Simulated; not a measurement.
## Single-point calculation of SrFeO3 (part 1 of 2)

The run: single-point calculation of SrFeO3 (Pm-3m, 10 atoms in the cell). Method and program: DFT PBE+U, scalar-relativistic, plane waves, PAW, Ueff = 4 eV on Fe d, spin-polarised.

The structure derives from a Materials Project entry. Figures and captions count atoms from 1; the log counts them from 0 in places.

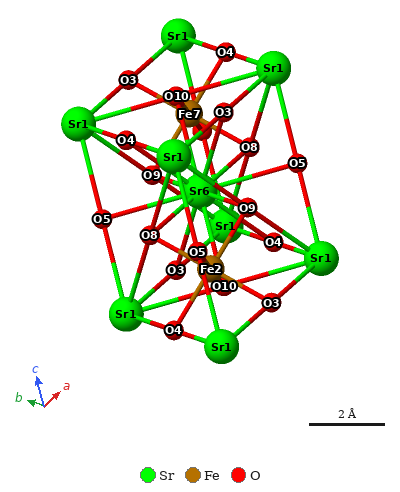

Figure 1. The input geometry (ball-and-stick view of the cell of the calculation, seen slightly off an axis; atoms are numbered from 1 in the order of the input).

## The input
```yaml
crystal:
  lattice:
    - [0.0, 3.8960990392, 3.8960990392]
    - [3.8960990392, 0.0, 3.8960990392]
    - [3.8960990392, 3.8960990392, 0.0]
  atoms:
    - { symbol: Sr, position: [0.0, 0.0, 0.0] }
    - { symbol: Fe, position: [0.25, 0.25, 0.25], spin: 4.0 }
    - { symbol: O, position: [0.5, 0.0, 0.0] }
    - { symbol: O, position: [0.0, 0.5, 0.0] }
    - { symbol: O, position: [0.0, 0.0, 0.5] }
    - { symbol: Sr, position: [0.5, 0.5, 0.5] }
    - { symbol: Fe, position: [0.75, 0.75, 0.75], spin: -4.0 }
    - { symbol: O, position: [1.0, 0.5, 0.5] }
    - { symbol: O, position: [0.5, 1.0, 0.5] }
    - { symbol: O, position: [0.5, 0.5, 1.0] }
basis:
  ecutwfc: 420
  ecutrho_ratio: 4
kpoints:
  mp_grid: { grid: [3, 3, 3] }
hamiltonian:
  xc: pbe
  hubbard: { sites: [{ species: Fe, l: d, u_eff: 4.0 }] }
scf:
  occupations: { method: gaussian, width: 0.05 }
output:
  forces: true
  stress: true
  eigenvalues: true
  populations: true
  hubbard: { sites: [{ species: Fe, l: d }] }
magnetization:
  spin_polarized: true
```

Run on 8 threads of Intel Xeon (Granite Rapids), 192 GiB of memory available, shared host.

Launch command:
```bash
dft run input.yaml --threads 8 --pin off --max-ram 22528MiB --backend cpu --events-out ev --progress --plain --runs-dir out
```

## The program's output
```
Sr: projections on atomic orbitals take those of the free atom [Ar 3d10] 4s2 4p6 5s2, of charge +0.00 (hamiltonian.pseudopotentials.projection_atoms); the dataset's partial waves leave at most 2.8e-6 of an orbital's norm unspanned inside its sphere
Fe: projections on atomic orbitals take those of the free atom [Ne] 3s2 3p6 3d6 4s2, of charge +0.00 (hamiltonian.pseudopotentials.projection_atoms); the dataset's partial waves leave at most 1.1e-6 of an orbital's norm unspanned inside its sphere
O: projections on atomic orbitals take those of the free atom [He] 2s2 2p4, of charge +0.00 (hamiltonian.pseudopotentials.projection_atoms); the dataset's partial waves leave at most 1.9e-8 of an orbital's norm unspanned inside its sphere
Engine: dft, x86_64-unknown-linux-gnu
Pseudopotentials: kind: paw
Pseudopotential: Sr, paw, valence charge 10, recommended cutoff 420 eV (normal), Sr.paw
Pseudopotential: Fe, paw, valence charge 16, recommended cutoff 420 eV (normal), Fe.paw
Pseudopotential: O, paw, valence charge 6, recommended cutoff 420 eV (normal), O.paw
Functional definition: PBE
  parameter kappa = 0.804
  parameter beta = 0.06672455060314922
  exchange = pbe_x(kappa = kappa, mu = beta*pi^2/3)
  correlation = pbe_c(beta = beta)
Crystal: 10 atoms, lattice volume = 118.282 Å³
Basis set: ecut = 420 eV, 2277 PW (Γ), exchange–correlation on 80×80×80 points (8 copies of the dense FFT grid, shifted against one another)
Bands: 58, of which v1, the nominal top of the filled ones, is band 44 counted from 1 (43 counted from 0)
Symmetry: 48 space group operations
Space group: Fm-3m (ITA 225), of the structure as read, at distance tolerance 4.9e-5 Å
Magnetic group: BNS 225.121 (UNI 1623), of the structure as read, at distance tolerance 4.9e-5 Å
k-points: 4 of 27
Non-local potential: Sr, projectors of the file, l = 0: 3, l = 1: 2, l = 2: 2
Non-local potential: Fe, projectors of the file, l = 0: 3, l = 1: 2, l = 2: 3, l = 3: 1
Non-local potential: O, projectors of the file, l = 0: 2, l = 1: 2, l = 2: 1
PAW form: soft (Blöchl's): semilocal exchange-correlation on the pseudo side does not see the compensation charge
PAW one-centre angular grid: Sr, 110 points (default); XC on 64 Gauss nodes
PAW one-centre angular grid: Fe, 590 points (default); XC on 64 Gauss nodes
PAW one-centre angular grid: O, 110 points (default); XC on 64 Gauss nodes
Initial density: superposition of atomic densities (chi_scale 0.1, normalization cell, long waves kept (reshape's long-wave potential 0.00 eV rms))
Starting moments: Σ|m| = 8 μB on 2 of 10 sites
Starting magnetic order: antiferromagnet; a translation exchanges its spin sublattices: spin-degenerate at every k-point
Initial wavefunctions: pseudopotential atomic-orbital guess
Functional: x = pbe(κ = 0.804, μ = 0.2195149727645171), c = pbe(β = 0.06672455060314922)
SCF iter   1: F=—  HF=-19453.582407 eV  |F-HF|=—  |Δ(HF+E_count)|=         —  Δρ=3.53e-2 (↑3.53e-2 ↓3.53e-2)  dr2=4.29e0  dr2_m=1.99e-1  M=0.000 μB ∫|m|=7.539 μB  β_m=1.00  ethr=3.10e-3  ⟨swp⟩=7.8  Hψ=999  notcnv=0  defer=2
preconditioner: auto → Resta (q_TF=auto, 2.597 Å⁻¹)  ε∞=5.8  [insulator: Δε(μ)=0.178 eV  Ē_g=12.789 eV  σ=0.050 eV  W_gap=0.92  n_scr=26 (ndim 8)  ℏωp=28.2 eV  f_vac=0.000  D(μ)=3.86/eV (n_scr^D=26)  ε∞_Penn≈5.8]
spin=Collinear: Resta preconditioning applied to the charge; magnetization (m = ρ↑ − ρ↓) channel mixes plain (no charge-response kernel on spin).
SCF iter   2: F=—  HF=-19453.477763 eV  |F-HF|=—  |Δ(HF+E_count)|=   1.05e-1  Δρ=2.12e-2 (↑2.12e-2 ↓2.12e-2)  dr2=2.35e0  dr2_m=3.25e-2  M=0.000 μB ∫|m|=7.815 μB  β_m=1.00  ethr=3.10e-3  ⟨swp⟩=2.8  Hψ=381  notcnv=0  defer=30
SCF iter   3: F=—  HF=-19453.466506 eV  |F-HF|=—  |Δ(HF+E_count)|=   1.13e-2  Δρ=1.45e-2 (↑1.45e-2 ↓1.45e-2)  dr2=1.18e0  dr2_m=1.03e-3  M=0.000 μB ∫|m|=7.784 μB  β_m=0.30  ethr=2.67e-3  ⟨swp⟩=2.0  Hψ=226  notcnv=0  defer=30
SCF iter   4: F=—  HF=-19453.358467 eV  |F-HF|=—  |Δ(HF+E_count)|=   1.08e-1  Δρ=5.81e-3 (↑5.81e-3 ↓5.81e-3)  dr2=8.31e-2  dr2_m=4.33e-3  M=0.000 μB ∫|m|=7.705 μB  β_m=0.30  ethr=1.34e-3  ⟨swp⟩=2.0  Hψ=436  notcnv=0  defer=32
SCF iter   5: F=—  HF=-19453.440543 eV  |F-HF|=—  |Δ(HF+E_count)|=   8.21e-2  Δρ=3.92e-3 (↑3.92e-3 ↓3.92e-3)  dr2=4.65e-2  dr2_m=4.16e-3  M=0.000 μB ∫|m|=7.717 μB  β_m=0.30  ethr=9.44e-5  ⟨swp⟩=2.8  Hψ=407  notcnv=0  defer=32
SCF iter   6: F=—  HF=-19453.481021 eV  |F-HF|=—  |Δ(HF+E_count)|=   4.05e-2  Δρ=2.94e-3 (↑2.94e-3 ↓2.94e-3)  dr2=9.23e-3  dr2_m=6.47e-3  M=0.000 μB ∫|m|=7.669 μB  β_m=0.30  ethr=5.29e-5  ⟨swp⟩=2.0  Hψ=292  notcnv=0  defer=32
SCF iter   7: F=—  HF=-19453.504636 eV  |F-HF|=—  |Δ(HF+E_count)|=   2.36e-2  Δρ=2.16e-3 (↑2.16e-3 ↓2.16e-3)  dr2=8.95e-4  dr2_m=4.82e-3  M=0.000 μB ∫|m|=7.659 μB  β_m=0.30  ethr=1.05e-5  ⟨swp⟩=2.0  Hψ=436  notcnv=0  defer=32
SCF iter   8: F=—  HF=-19453.517242 eV  |F-HF|=—  |Δ(HF+E_count)|=   1.26e-2  Δρ=1.89e-3 (↑1.89e-3 ↓1.89e-3)  dr2=2.99e-4  dr2_m=3.68e-3  M=0.000 μB ∫|m|=7.650 μB  β_m=0.30  ethr=1.02e-6  ⟨swp⟩=3.0  Hψ=334  notcnv=0  defer=32
SCF iter   9: F=—  HF=-19453.524672 eV  |F-HF|=—  |Δ(HF+E_count)|=   7.43e-3  Δρ=1.58e-3 (↑1.58e-3 ↓1.58e-3)  dr2=6.95e-4  dr2_m=2.52e-3  M=0.000 μB ∫|m|=7.645 μB  β_m=0.30  ethr=3.40e-7  ⟨swp⟩=2.0  Hψ=365  notcnv=0  defer=32
SCF iter  10: F=—  HF=-19453.528627 eV  |F-HF|=—  |Δ(HF+E_count)|=   3.95e-3  Δρ=1.40e-3 (↑1.40e-3 ↓1.40e-3)  dr2=1.71e-5  dr2_m=2.11e-3  M=0.000 μB ∫|m|=7.634 μB  β_m=0.30  ethr=3.40e-7  ⟨swp⟩=2.0  Hψ=356  notcnv=0  defer=32
SCF iter  11: F=—  HF=-19453.531087 eV  |F-HF|=—  |Δ(HF+E_count)|=   2.46e-3  Δρ=1.24e-3 (↑1.24e-3 ↓1.24e-3)  dr2=7.41e-5  dr2_m=1.64e-3  M=0.000 μB ∫|m|=7.627 μB  β_m=0.30  ethr=1.95e-8  ⟨swp⟩=2.0  Hψ=368  notcnv=0  defer=32
SCF iter  12: F=—  HF=-19453.532585 eV  |F-HF|=—  |Δ(HF+E_count)|=   1.50e-3  Δρ=1.04e-3 (↑1.04e-3 ↓1.04e-3)  dr2=3.08e-5  dr2_m=1.16e-3  M=0.000 μB ∫|m|=7.622 μB  β_m=0.30  ethr=1.95e-8  ⟨swp⟩=2.0  Hψ=378  notcnv=0  defer=32
Mixer restart at iter 12: flushing history
spin-set hold released at iteration 12 (site moments contracting): the magnetisation degrees of freedom join the quasi-Newton model from the next iteration; the mixer history was flushed
SCF iter  13: F=—  HF=-19453.533510 eV  |F-HF|=—  |Δ(HF+E_count)|=   9.25e-4  Δρ=9.19e-4 (↑9.19e-4 ↓9.19e-4)  dr2=2.20e-5  dr2_m=9.05e-4  M=0.000 μB ∫|m|=7.616 μB  β_m=0.50  ethr=1.95e-8  ⟨swp⟩=2.0  Hψ=362  notcnv=0  defer=32
SCF iter  14: F=—  HF=-19453.535324 eV  |F-HF|=—  |Δ(HF+E_count)|=   1.81e-3  Δρ=7.18e-4 (↑7.18e-4 ↓7.18e-4)  dr2=1.52e-3  dr2_m=1.30e-4  M=0.000 μB ∫|m|=7.604 μB  β_m=0.49  ethr=1.95e-8  ⟨swp⟩=3.0  Hψ=473  notcnv=0  defer=32
SCF iter  15: F=—  HF=-19453.535276 eV  |F-HF|=—  |Δ(HF+E_count)|=   4.78e-5  Δρ=2.04e-4 (↑2.04e-4 ↓2.04e-4)  dr2=8.92e-5  dr2_m=1.59e-5  M=0.000 μB ∫|m|=7.589 μB  β_m=0.66  ethr=1.95e-8  ⟨swp⟩=3.0  Hψ=425  notcnv=0  defer=32
SCF iter  16: F=—  HF=-19453.535301 eV  |F-HF|=—  |Δ(HF+E_count)|=   2.45e-5  Δρ=3.01e-5 (↑3.01e-5 ↓3.01e-5)  dr2=1.09e-6  dr2_m=3.29e-7  M=0.000 μB ∫|m|=7.589 μB  β_m=0.75  ethr=1.95e-8  ⟨swp⟩=2.0  Hψ=362  notcnv=0  defer=32
SCF iter  17: F=—  HF=-19453.535302 eV  |F-HF|=—  |Δ(HF+E_count)|=   1.39e-6  Δρ=1.42e-5 (↑1.42e-5 ↓1.42e-5)  dr2=6.93e-7  dr2_m=1.06e-8  M=0.000 μB ∫|m|=7.589 μB  β_m=0.77  ethr=1.24e-9  ⟨swp⟩=2.0  Hψ=377  notcnv=0  defer=32
SCF iter  18: F=-19453.535302 eV  HF=-19453.535302 eV  |F-HF|=8.03e-8  |Δ(HF+E_count)|=   1.56e-9  Δρ=5.82e-6 (↑5.82e-6 ↓5.82e-6)  dr2=9.76e-8  dr2_m=2.59e-9  M=0.000 μB ∫|m|=7.589 μB  ethr=1.14e-10  ⟨swp⟩=11.0  Hψ=1154  notcnv=0
SCF 1 converged in 18 iterations: F = -19453.535302 eV  dr2 = 9.76e-8
  greatest PAW one-centre occupation: 1.001 electrons in one spin orbital (limit 2), on the Fe atom at site 6 (counted from 0), in its partial waves of l = 1
```

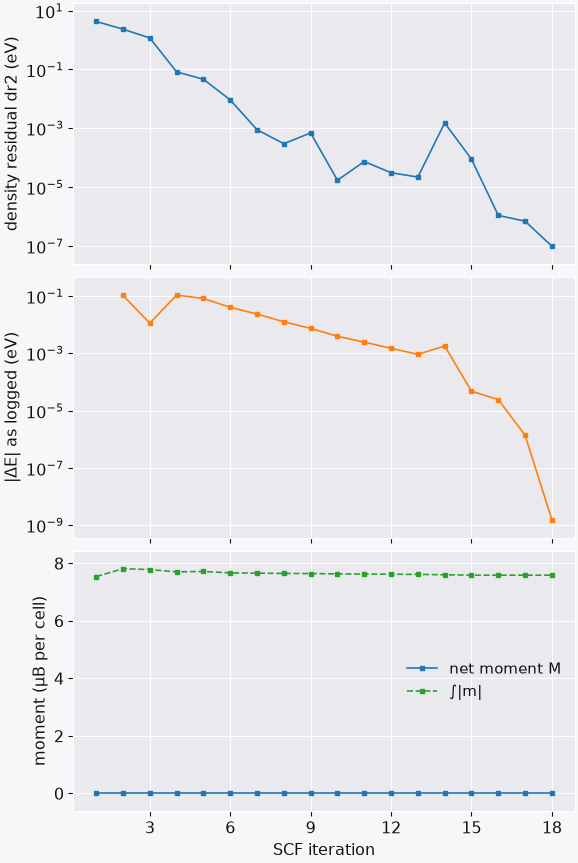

Figure 2. Convergence of the self-consistent field: density residual dr2, size of the energy change and magnetic moment against the SCF iteration. The residual falls unevenly and jumps up by a factor of two or more 3 times on the way down. The net moment stays at 0.0 μB per cell.

```
WARN: an SCF from ferromagnetic starting moments (0.00, -4.00, 0.00, 0.00, 0.00, 0.00, -4.00, 0.00, 0.00, 0.00 Bohr magnetons, atom by atom) was not made, by what the run has read of turns of its moments that order reads lower: the deck asks for what bars it, or types moments that do (magnetization.spin_polarized, in the input reference, names some of the keys), or the run goes by scf.lower_state_search: light, the default, which as a rule tries one only behind a close that has lost an order of both signs, or on which an open d or half-filled 4f shell of a PAW file has lost a moment that was set nearer to Hund's than to what is left; or, under a Hubbard U, one that names an f shell that the input leaves bare beside given moments, or a larger moment for a shell of low spin that is given one. standard, with a start from the atoms, tries one behind each close (in a relaxation, ahead of its steps or at their end). To set out from that order, type those moments (crystal.atoms[].spin; where shells were raised to Hund's moment, beside crystal.symmetry.detect: false) under scf.lower_state_search: light. The bands of the close that named these starting moments, or of the one ahead of a search that led to it (under cold or Methfessel-Paxton smearing those of the Gaussian ahead of it) read a cost of -770.17 meV for the turn to them, carried on from a small turn (-770.17 by the pairs of d shells alone)
SCF converged after 18 iterations
Magnetization: 0.0000 μB (44.0000 up, 44.0000 down)
Absolute magnetization: 7.5932 μB (∫|ρ↑−ρ↓|, with the PAW one-centre terms)
Spin contamination: 4.1737 ħ² per cell (⟨S²⟩ above its minimum at these occupations)
Per-site moments (μB) at R_I (Å): [(2.035268228514076e-16, 1.136420195951994), (3.3821934445889084, 0.8035704268350001), (1.3458934317964164e-16, 0.8035704268349999), (1.2512861519690627e-16, 0.8035704268349999), (-1.0256840112475947e-16, 0.8035704268349999), (-2.0352682285140764e-16, 1.136420195951994), (-3.3821934445889084, 0.8035704268349999), (-1.3905934482716383e-16, 0.8035704268350001), (-1.2959861684442817e-16, 0.8035704268350001), (9.809839947723741e-17, 0.8035704268350001)]
Free energy (F): -19453.535302 eV
Harris-Foulkes:  -19453.535302 eV  (|F-HF|=8.03e-8)
```

Cost: the PBE+U single point behind this (10 atoms in its input) took 1.2 s (wall time) on 8 threads of Intel Xeon 6975P-C (Granite Rapids). The machine was shared, and the program was a development build.
